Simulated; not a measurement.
# Tc of VSe2 (P-3m1) from its phonons

Aim: the phonon-mediated transition temperature of VSe2 (P-3m1) at ambient pressure, over a range of μ*. The cell shown first is a relaxed one, from steps not shown here.

Main program and level: unnamed code; DFT PBEsol, scalar-relativistic, plane waves, PAW.

## Step 1: The cell after earlier relaxation steps

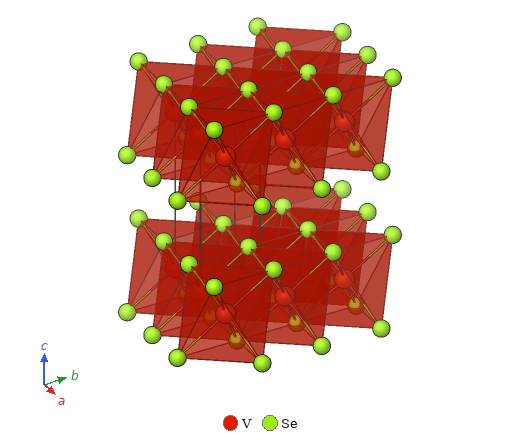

The starting structure, seen slightly off an axis (vanadium red, selenium green). 2×2×1 cells are drawn. Some periodic images of atoms are drawn too.

## Step 2: Coupling and resistivity: q 3×3×1, k 9×9×4, scattering 12×12×8

The run that gives the couplings also evaluates McMillan's and Allen and Dynes's formulas and, where asked, the Eliashberg equations, over a range of μ*.

input.yaml reads:

```yaml
crystal:
  lattice:
    - [3.2743718804, 0.0, 0.0]
    - [-1.6371859402, 2.8356892299, 0.0]
    - [0.0, 0.0, 6.1500896803]
  atoms:
    - { symbol: V, position: [0.0, 0.0, 0.0] }
    - { symbol: Se, position: [0.3333333333, 0.6666666667, 0.2553785377] }
    - { symbol: Se, position: [0.6666666667, 0.3333333333, 0.7446214623] }
kpoints:
  mp_grid: { grid: [9, 9, 4] }
hamiltonian:
  xc: pbesol
scf:
  occupations: { method: methfessel_paxton, width: 0.2 }
output:
  eigenvalues: true
phonons:
  method: dfpt
  qmesh: [3, 3, 1]
  temperatures: { t_max: 1000, t_step: 50 }
  qpath:
    path:
      - [[0.0, 0.0, 0.0], [0.5, 0.0, 0.0], [0.33333333, 0.33333333, 0.0], [0.0, 0.0, 0.0], [0.0, 0.0, 0.5], [0.5, 0.0, 0.5], [0.33333333, 0.33333333, 0.5], [0.0, 0.0, 0.5]]
      - [[0.5, 0.0, 0.5], [0.5, 0.0, 0.0]]
      - [[0.33333333, 0.33333333, 0.5], [0.33333333, 0.33333333, 0.0]]
    npoints: 10
  electrical_resistivity:
    mesh: [12, 12, 8]
    temperatures: [20.0, 50.0, 77.0, 100.0, 150.0, 200.0, 300.0, 400.0, 600.0, 800.0]
  superconductivity: { mesh: [12, 12, 8] }
```

Started as:

```bash
$ dft run input.yaml --threads 4 --pin off --max-ram 10240MiB --backend cpu --events-out ev --progress --plain --runs-dir out
```

Numbers of over 12 decimals in the logs are rounded to 6 here.

The program printed:

```text
Engine: dft, aarch64-unknown-linux-gnu
Pseudopotentials: kind: paw
Pseudopotential: V, paw, valence charge 13, recommended cutoff 420 eV (normal), V.paw
Pseudopotential: Se, paw, valence charge 16, recommended cutoff 420 eV (normal), Se.paw
Functional definition: PBEsol
  exchange = pbesol_x
  correlation = pbesol_c
Crystal: 3 atoms, lattice volume = 57.104 Å³
Basis set: ecut = 420 eV, 1149 PW (Γ), exchange–correlation on 48×48×90 points (8 copies of the dense FFT grid, shifted against one another)
Bands: 27, of which v1, the nominal top of the filled ones, is band 23 counted from 1 (22 counted from 0)
Symmetry: 12 space group operations
k-points: 43 of 324
Non-local potential: V, projectors of the file, l = 0: 3, l = 1: 2, l = 2: 3, l = 3: 1
Non-local potential: Se, projectors of the file, l = 0: 2, l = 1: 2, l = 2: 3, l = 3: 1
PAW form: soft (Blöchl's): semilocal exchange-correlation on the pseudo side does not see the compensation charge
PAW frozen core: V, regenerated for the run's functional, and the local potential with it (the file was generated under x = pbe(κ = 0.804, μ = 0.219515), c = pbe(β = 0.066725))
PAW frozen core: Se, regenerated for the run's functional, and the local potential with it (the file was generated under x = pbe(κ = 0.804, μ = 0.219515), c = pbe(β = 0.066725))
PAW one-centre angular grid: V, 590 points (default); XC on 64 Gauss nodes
PAW one-centre angular grid: Se, 590 points (default); XC on 64 Gauss nodes
Initial density: superposition of atomic densities (neutral atoms: chi_scale 0, normalization atom), corrected by the library's trained network
Initial wavefunctions: pseudopotential atomic-orbital guess
Functional: x = pbesol(κ = 0.804, μ = 0.123457), c = pbesol(β = 0.046)
SCF iter   1: F=—  HF=-13735.883286 eV  |F-HF|=—  |Δ(HF+E_count)|=         —  Δρ=6.71e-3  dr2=2.63e-2  ethr=1.77e-3  ⟨swp⟩=4.5  Hψ=4024  notcnv=0
preconditioner: auto → LDOS  [metal: Δε(μ)=0.097 eV  Ē_g=7.227 eV  σ=0.200 eV  W_gap=0.40  n_scr=22 (ndim 8)  ℏωp=20.3 eV  f_vac=0.028  D(μ)=2.49/eV (n_scr^D=22)  β→1.0]
SCF iter   2: F=—  HF=-13735.881332 eV  |F-HF|=—  |Δ(HF+E_count)|=   1.95e-3  S|Δr|=    0.00e0  Δρ=4.02e-3  dr2=8.82e-3  ethr=5.84e-5  ⟨swp⟩=2.0  Hψ=2365  notcnv=0
SCF iter   3: F=—  HF=-13735.879820 eV  |F-HF|=—  |Δ(HF+E_count)|=   1.51e-3  S|Δr|=    0.00e0  Δρ=4.53e-4  dr2=1.13e-4  ethr=1.96e-5  ⟨swp⟩=2.9  Hψ=2211  notcnv=0
SCF iter   4: F=—  HF=-13735.879794 eV  |F-HF|=—  |Δ(HF+E_count)|=   2.69e-5  S|Δr|=    0.00e0  Δρ=1.37e-4  dr2=1.82e-5  ethr=2.51e-7  ⟨swp⟩=2.0  Hψ=2137  notcnv=0
SCF iter   5: F=—  HF=-13735.879792 eV  |F-HF|=—  |Δ(HF+E_count)|=   1.08e-6  S|Δr|=    0.00e0  Δρ=2.65e-5  dr2=1.67e-7  ethr=4.05e-8  ⟨swp⟩=2.0  Hψ=1461  notcnv=0
SCF iter   6: F=—  HF=-13735.879794 eV  |F-HF|=—  |Δ(HF+E_count)|=   1.22e-6  S|Δr|=    0.00e0  Δρ=1.06e-5  dr2=3.83e-8  ethr=3.71e-10  ⟨swp⟩=2.0  Hψ=2092  notcnv=0
SCF iter   7: F=—  HF=-13735.879794 eV  |F-HF|=—  |Δ(HF+E_count)|=   1.25e-8  S|Δr|=    0.00e0  Δρ=1.71e-6  dr2=6.97e-10  ethr=8.52e-11  ⟨swp⟩=3.0  Hψ=2082  notcnv=0
SCF iter   8: F=—  HF=-13735.879794 eV  |F-HF|=—  |Δ(HF+E_count)|=  3.22e-10  S|Δr|=    0.00e0  Δρ=3.74e-7  dr2=7.22e-11  ethr=1.55e-12  ⟨swp⟩=3.0  Hψ=2208  notcnv=0
SCF iter   9: F=—  HF=-13735.879794 eV  |F-HF|=—  |Δ(HF+E_count)|=  2.55e-11  S|Δr|=    0.00e0  Δρ=1.01e-7  dr2=1.06e-11  ethr=1.00e-12  ⟨swp⟩=5.6  Hψ=5175  notcnv=0
SCF iter  10: F=-13735.879794 eV  HF=-13735.879794 eV  |F-HF|=0.00e0  |Δ(HF+E_count)|=    0.00e0  S|Δr|=    0.00e0  Δρ=4.37e-8  dr2=1.72e-12  ethr=1.00e-12  ⟨swp⟩=4.7  Hψ=4288  notcnv=0
SCF 1 converged in 10 iterations: F = -13735.879794 eV  dr2 = 1.72e-12
  greatest PAW one-centre occupation: 1.000 electrons in one spin orbital (limit 2), on the Se atom at site 2 (counted from 0), in its partial waves of l = 2
phonons: the bands overlap, so this run is a metal and interpolates without the dipole-dipole term. If the crystal is really an insulator or semiconductor, its LO-TO splitting is missing
NSCF: frozen V_eff on 43 k-points
NSCF: frozen V_eff on 95 k-points
DFPT response loops at q = (0, 0, 0) (fractional): preconditioner auto → Kerker (q_TF=auto, 2.622 Å⁻¹) (partly filled bands, converged f_vac=0.025); β = 1.00, the filter's whole step (`scf.mixing.beta` (0.50) is not read by the response loops under this deck's `scf.mixing.preconditioner`; to damp them name `kerker` or `kerker_dos`, under which they read `scf.mixing.beta`, and type it under 1.00, their step now; both keys bind the ground state too); Broyden in place of MSR1
NSCF: frozen V_eff on 360 k-points
DFPT response loops at q = (0, 0.333333, 0) (fractional): mixed as the last ones told, above
NSCF: frozen V_eff on 342 k-points
DFPT response loops at q = (0.333333, 0.333333, 0) (fractional): mixed as the last ones told, above
SCF iter   1: F=—  HF=-13735.883286 eV  |F-HF|=—  |Δ(HF+E_count)|=         —  Δρ=6.71e-3  dr2=2.63e-2  ethr=1.77e-3  ⟨swp⟩=4.5  Hψ=4024  notcnv=0
SCF iter   2: F=—  HF=-13735.881332 eV  |F-HF|=—  |Δ(HF+E_count)|=   1.95e-3  S|Δr|=    0.00e0  Δρ=4.02e-3  dr2=8.82e-3  ethr=5.84e-5  ⟨swp⟩=2.0  Hψ=2365  notcnv=0
SCF iter   3: F=—  HF=-13735.879820 eV  |F-HF|=—  |Δ(HF+E_count)|=   1.51e-3  S|Δr|=    0.00e0  Δρ=4.53e-4  dr2=1.13e-4  ethr=1.96e-5  ⟨swp⟩=2.9  Hψ=2211  notcnv=0
SCF iter   4: F=—  HF=-13735.879794 eV  |F-HF|=—  |Δ(HF+E_count)|=   2.69e-5  S|Δr|=    0.00e0  Δρ=1.37e-4  dr2=1.82e-5  ethr=2.51e-7  ⟨swp⟩=2.0  Hψ=2137  notcnv=0
SCF iter   5: F=—  HF=-13735.879792 eV  |F-HF|=—  |Δ(HF+E_count)|=   1.08e-6  S|Δr|=    0.00e0  Δρ=2.65e-5  dr2=1.67e-7  ethr=4.05e-8  ⟨swp⟩=2.0  Hψ=1461  notcnv=0
SCF iter   6: F=—  HF=-13735.879794 eV  |F-HF|=—  |Δ(HF+E_count)|=   1.22e-6  S|Δr|=    0.00e0  Δρ=1.06e-5  dr2=3.83e-8  ethr=3.71e-10  ⟨swp⟩=2.0  Hψ=2092  notcnv=0
SCF iter   7: F=—  HF=-13735.879794 eV  |F-HF|=—  |Δ(HF+E_count)|=   1.25e-8  S|Δr|=    0.00e0  Δρ=1.71e-6  dr2=6.97e-10  ethr=8.52e-11  ⟨swp⟩=3.0  Hψ=2082  notcnv=0
SCF iter   8: F=—  HF=-13735.879794 eV  |F-HF|=—  |Δ(HF+E_count)|=  3.22e-10  S|Δr|=    0.00e0  Δρ=3.74e-7  dr2=7.22e-11  ethr=1.55e-12  ⟨swp⟩=3.0  Hψ=2208  notcnv=0
SCF iter   9: F=—  HF=-13735.879794 eV  |F-HF|=—  |Δ(HF+E_count)|=  2.55e-11  S|Δr|=    0.00e0  Δρ=1.01e-7  dr2=1.06e-11  ethr=1.00e-12  ⟨swp⟩=3.0  Hψ=3130  notcnv=0
SCF iter  10: F=-13735.879794 eV  HF=-13735.879794 eV  |F-HF|=1.82e-12  |Δ(HF+E_count)|=    0.00e0  S|Δr|=    0.00e0  Δρ=4.32e-8  dr2=1.75e-12  ethr=1.00e-12  ⟨swp⟩=2.0  Hψ=2257  notcnv=0
SCF 2 converged in 10 iterations: F = -13735.879794 eV  dr2 = 1.75e-12
NSCF: frozen V_eff on 131 k-points
SCF converged after 10 iterations
[...]
400.00      2.1333e2              no      1.6359e2      1.6359e2      3.1282e2        2.5884e2          1.9037e2
    600.00      3.3291e2              no      2.5088e2      2.5088e2      4.9696e2        4.0412e2          2.9690e2
    800.00      4.5827e2              no      3.4019e2      3.4019e2      6.9444e2        5.5863e2          4.0849e2
  mean free path at 20 K (of a tensor a third of its trace): 248 nm by what each carries, 118 by the Fermi surface alone
  Hall coefficient in a weak field at 20 K (a third of the trace): (none: it, or that of a finer mesh, parts from a neighbouring mesh's by over half of the finer one's) (as a tensor it moves by 536.2 % between the two finest meshes); by each state's relaxation time: 4.746e-10 m³/C; by a constant relaxation time: 1.488e-10 m³/C
  mean free path at 50 K (of a tensor a third of its trace): 17.4 nm by what each carries, 12.1 by the Fermi surface alone
  Hall coefficient in a weak field at 50 K (a third of the trace): 2.656e-10 m³/C (as a tensor it moves by 20.9 % between the two finest meshes); by each state's relaxation time: 2.673e-10 m³/C; by a constant relaxation time: 1.486e-10 m³/C
  mean free path at 77 K (of a tensor a third of its trace): 7.44 nm by what each carries, 5.70 by the Fermi surface alone
  Hall coefficient in a weak field at 77 K (a third of the trace): 2.701e-10 m³/C (as a tensor it moves by 25.4 % between the two finest meshes); by each state's relaxation time: 2.467e-10 m³/C; by a constant relaxation time: 1.482e-10 m³/C
  mean free path at 100 K (of a tensor a third of its trace): 4.80 nm by what each carries, 3.83 by the Fermi surface alone
  Hall coefficient in a weak field at 100 K (a third of the trace): 2.662e-10 m³/C (as a tensor it moves by 25.3 % between the two finest meshes); by each state's relaxation time: 2.373e-10 m³/C; by a constant relaxation time: 1.480e-10 m³/C
  mean free path at 150 K (of a tensor a third of its trace): 2.67 nm by what each carries, 2.22 by the Fermi surface alone
  Hall coefficient in a weak field at 150 K (a third of the trace): 2.601e-10 m³/C (as a tensor it moves by 25.1 % between the two finest meshes); by each state's relaxation time: 2.272e-10 m³/C; by a constant relaxation time: 1.478e-10 m³/C
  mean free path at 200 K (of a tensor a third of its trace): 1.85 nm by what each carries, 1.56 by the Fermi surface alone
  Hall coefficient in a weak field at 200 K (a third of the trace): 2.576e-10 m³/C (as a tensor it moves by 25.4 % between the two finest meshes); by each state's relaxation time: 2.234e-10 m³/C; by a constant relaxation time: 1.476e-10 m³/C
  mean free path at 300 K (of a tensor a third of its trace): 1.17 nm by what each carries, 0.984 by the Fermi surface alone
  Hall coefficient in a weak field at 300 K (a third of the trace): 2.578e-10 m³/C (as a tensor it moves by 26.6 % between the two finest meshes); by each state's relaxation time: 2.222e-10 m³/C; by a constant relaxation time: 1.476e-10 m³/C
  mean free path at 400 K (of a tensor a third of its trace): 0.861 nm by what each carries, 0.717 by the Fermi surface alone
  Hall coefficient in a weak field at 400 K (a third of the trace): 2.619e-10 m³/C (as a tensor it moves by 28.3 % between the two finest meshes); by each state's relaxation time: 2.253e-10 m³/C; by a constant relaxation time: 1.480e-10 m³/C
  mean free path at 600 K (of a tensor a third of its trace): 0.572 nm by what each carries, 0.461 by the Fermi surface alone
  Hall coefficient in a weak field at 600 K (a third of the trace): 2.779e-10 m³/C (as a tensor it moves by 31.5 % between the two finest meshes); by each state's relaxation time: 2.383e-10 m³/C; by a constant relaxation time: 1.498e-10 m³/C
  mean free path at 800 K (of a tensor a third of its trace): 0.435 nm by what each carries, 0.336 by the Fermi surface alone
  Hall coefficient in a weak field at 800 K (a third of the trace): 2.999e-10 m³/C (as a tensor it moves by 32.3 % between the two finest meshes); by each state's relaxation time: 2.557e-10 m³/C; by a constant relaxation time: 1.524e-10 m³/C
  the resistivity times a path that all electrons share, by the Fermi surface of the deck's mesh alone (a third of the trace): 1.597e-15 Ω·m²
  not converged in the mesh (λ; λ_tr; the resistivity at 20 K by 579.23 %; the resistivity at 50 K by 258.39 %; the resistivity at 77 K by 206.97 %; the resistivity at 100 K by 185.97 %; the resistivity at 150 K by 165.65 %; the resistivity at 200 K by 157.68 %; the resistivity at 300 K by 149.82 %; the resistivity at 400 K by 143.64 %; the resistivity at 600 K by 137.08 %; the resistivity at 800 K by 133.88 %): betw [...]
  vibrations of 9 cells: unjudged by the run; compare a larger repeat
  the changes of the potential over all sites missed a rigid shift's by 0.00 % (the site terms' by 0.03 %)
  between the force constants' wavevectors the phonons are obtained by Fourier interpolation alone: along a vector of fewer than three repeats the shortest translation of the supercell is 6.150 Å, and under 7.500 Å the phonon self-energy is left out by default: enlarge phonons.supercell (under dfpt, phonons.qmesh)
--- Superconductivity: potentials and phonons of a 3×3×1 supercell ---
           mesh         λ    ħω_log (meV)  μ* declared at (meV)
        12×12×8    1.3401           8.976               14.568
          6×6×4    1.7240           4.844               11.503
  λ by the species' shares of the modes' patterns: V 0.6338, Se 0.7063
  with the Fermi level up to 46.1 meV (the hardest mode) off, states and modes as they are: density of states 1.1884 to 1.2705 /eV of one spin and cell, λ 1.2743 to 1.3712
  transition temperature on the deck's mesh (K), isotropic and anisotropic, restricted to the Fermi surface (FSR) and over the full bandwidth (FBW), and the last with the density of states resolved in a narrower window:
        μ*   McMillan   Allen–Dynes      iso. FSR      iso. FBW    aniso. FSR    aniso. FBW  narrow window
      0.08     11.299        12.871        12.835        12.774        13.779        13.729         13.711
      0.10     10.592        11.915        11.658        11.602        12.676        12.634         12.618
      0.12      9.889        11.005        10.546        10.494        11.639        11.604         11.592
      0.13      9.538        10.564        10.014         9.964        11.145        11.114         11.103
      0.14      9.189        10.133         9.498         9.449        10.667        10.639         10.630
      0.16      8.495         9.293         8.514         8.467         9.759         9.736          9.732
      0.20      7.133         7.702         6.736         6.693         8.128         8.112          8.119
  isotope coefficients −∂ln Tc/∂ln M under μ* = 0.13, the force constants as they are, of the isotropic transitions restricted to the Fermi surface and over the full bandwidth: V 0.298 and 0.297, Se 0.158 and 0.158
  gaps at the Fermi level over the full bandwidth under μ* = 0.1, 3.158 K: 1.224 to 3.297 meV
  gaps at the Fermi level over the full bandwidth under μ* = 0.13, 2.778 K: 0.955 to 2.866 meV
  gaps at the Fermi level over the full bandwidth under μ* = 0.16, 2.434 K: 0.725 to 2.476 meV
  not converged in the mesh (λ, the transition temperature): between neighbouring meshes, the two finest first, λ moves by 28.65 % and the anisotropic transition temperature over the full bandwidth at μ* = 0.13 by 15.17 %; converged means that the two finest part by at most 2.00 % and 5.00 %
  vibrations of 9 cells: unjudged by the run; compare a larger repeat
  the changes of the potential over all sites missed a rigid shift's by 0.00 % (the site terms' by 0.03 %)
  between the force constants' wavevectors the phonons are obtained by Fourier interpolation alone: along a vector of fewer than three repeats the shortest translation of the supercell is 6.150 Å, and under 7.500 Å the phonon self-energy is left out by default: enlarge phonons.supercell (under dfpt, phonons.qmesh)
[key lines of the parts left out:]
Free energy (F): -13735.879794 eV
Fermi energy:    11.475852 eV
```

It took 2 min on 4 threads of Arm Neoverse V2, shared host; peak memory 1 GiB.

Reading the cycles: dr2 is the Hartree energy of the density residual (eV), the measure of convergence; HF is the Harris–Foulkes estimate of the energy, which meets the free energy F at convergence.

This step gave:

```
volume per atom                                                                : 19.03 Å³
metallic on mesh                                                               : yes
gap on the k-mesh                                                              : 0 eV
zero point energy                                                              : 0.09545 eV/cell
share of imaginary modes in the plain interpolation between solved wavevectors : 0
highest frequency, solved or plainly interpolated                              : 371.9 cm⁻¹
Debye temperature (second moment)                                              : 345 K
resistivity at 300 K                                                           : 155.2 μΩ cm, mean of the axes
coupling constant λ                                                            : 1.34
density of states at the Fermi level                                           : 1.257 states/eV a spin and cell
log mean phonon energy ħω_log                                                  : 8.976 meV
transport coupling constant λ_tr                                               : 2.067, 2.067, 1.29 (xx, yy, zz)
Drude plasma energy                                                            : 4.185, 4.185, 2.339 eV (xx, yy, zz)
resistivity times mean free path                                               : 10.62, 10.62, 26.69 × 10⁻¹⁶ Ω m² (xx, yy, zz)
second-moment phonon energy ħω₂                                                : 14.57 meV
```

Transition temperatures:

```tsv
μ*	McMillan Tc (K)	Allen–Dynes Tc (K)	isotropic Fermi-surface Tc (K)	isotropic full bandwidth Tc (K)	anisotropic Fermi-surface Tc (K)	anisotropic full bandwidth Tc (K)	anisotropic narrow window Tc (K)
0.08	11.3	12.9	12.8	12.8	13.8	13.7	13.7
0.1	10.6	11.9	11.7	11.6	12.7	12.6	12.6
0.12	9.89	11	10.5	10.5	11.6	11.6	11.6
0.13	9.54	10.6	10	9.96	11.1	11.1	11.1
0.14	9.19	10.1	9.5	9.45	10.7	10.6	10.6
0.16	8.5	9.29	8.51	8.47	9.76	9.74	9.73
0.2	7.13	7.7	6.74	6.69	8.13	8.11	8.12
```

(Part 1 of 2 ends here.)

[Logs are printed without paths, hosts, clocks, repeated set-up lines and the standing remarks that a program may print on its own settings, such as how far it seeks lower states.]

[Hosts, paths, dates, database ids (printed as entryN), source tags and the programs' standing remarks are cut or masked in the printed files.]
